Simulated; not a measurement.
# Which axis? Three views of ReCl₆

ReCl₆ in the trigonal space group R3̄, a = 6.020 Å and c = 16.273 Å. Cell and atoms were relaxed with PBEsol.

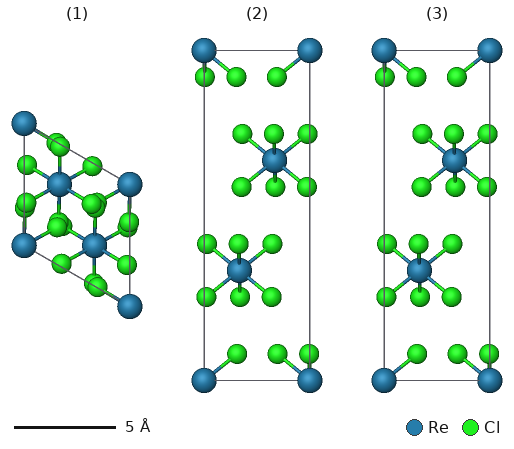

## Exercises

1. Which panel looks down c?

## Answers

1. Panel (1). Down c the outline of a hexagonal cell is a rhombus with angles of 60° and 120°, 6.02 Å on a side. The other two show rectangles of 5.21 by 16.27 Å, since a and b make an angle of 120° and so one of them is seen foreshortened.

The structure is taken as given: this run doesn't tell whether it is the form that the compound takes at room conditions.

Measured cost: 7.3 min on 1 thread of Arm Neoverse V1, shared host (cell relaxation, PBEsol, spin-polarised, ReCl6, 7 atoms, k-mesh 8×8×8, cutoff 420 eV).
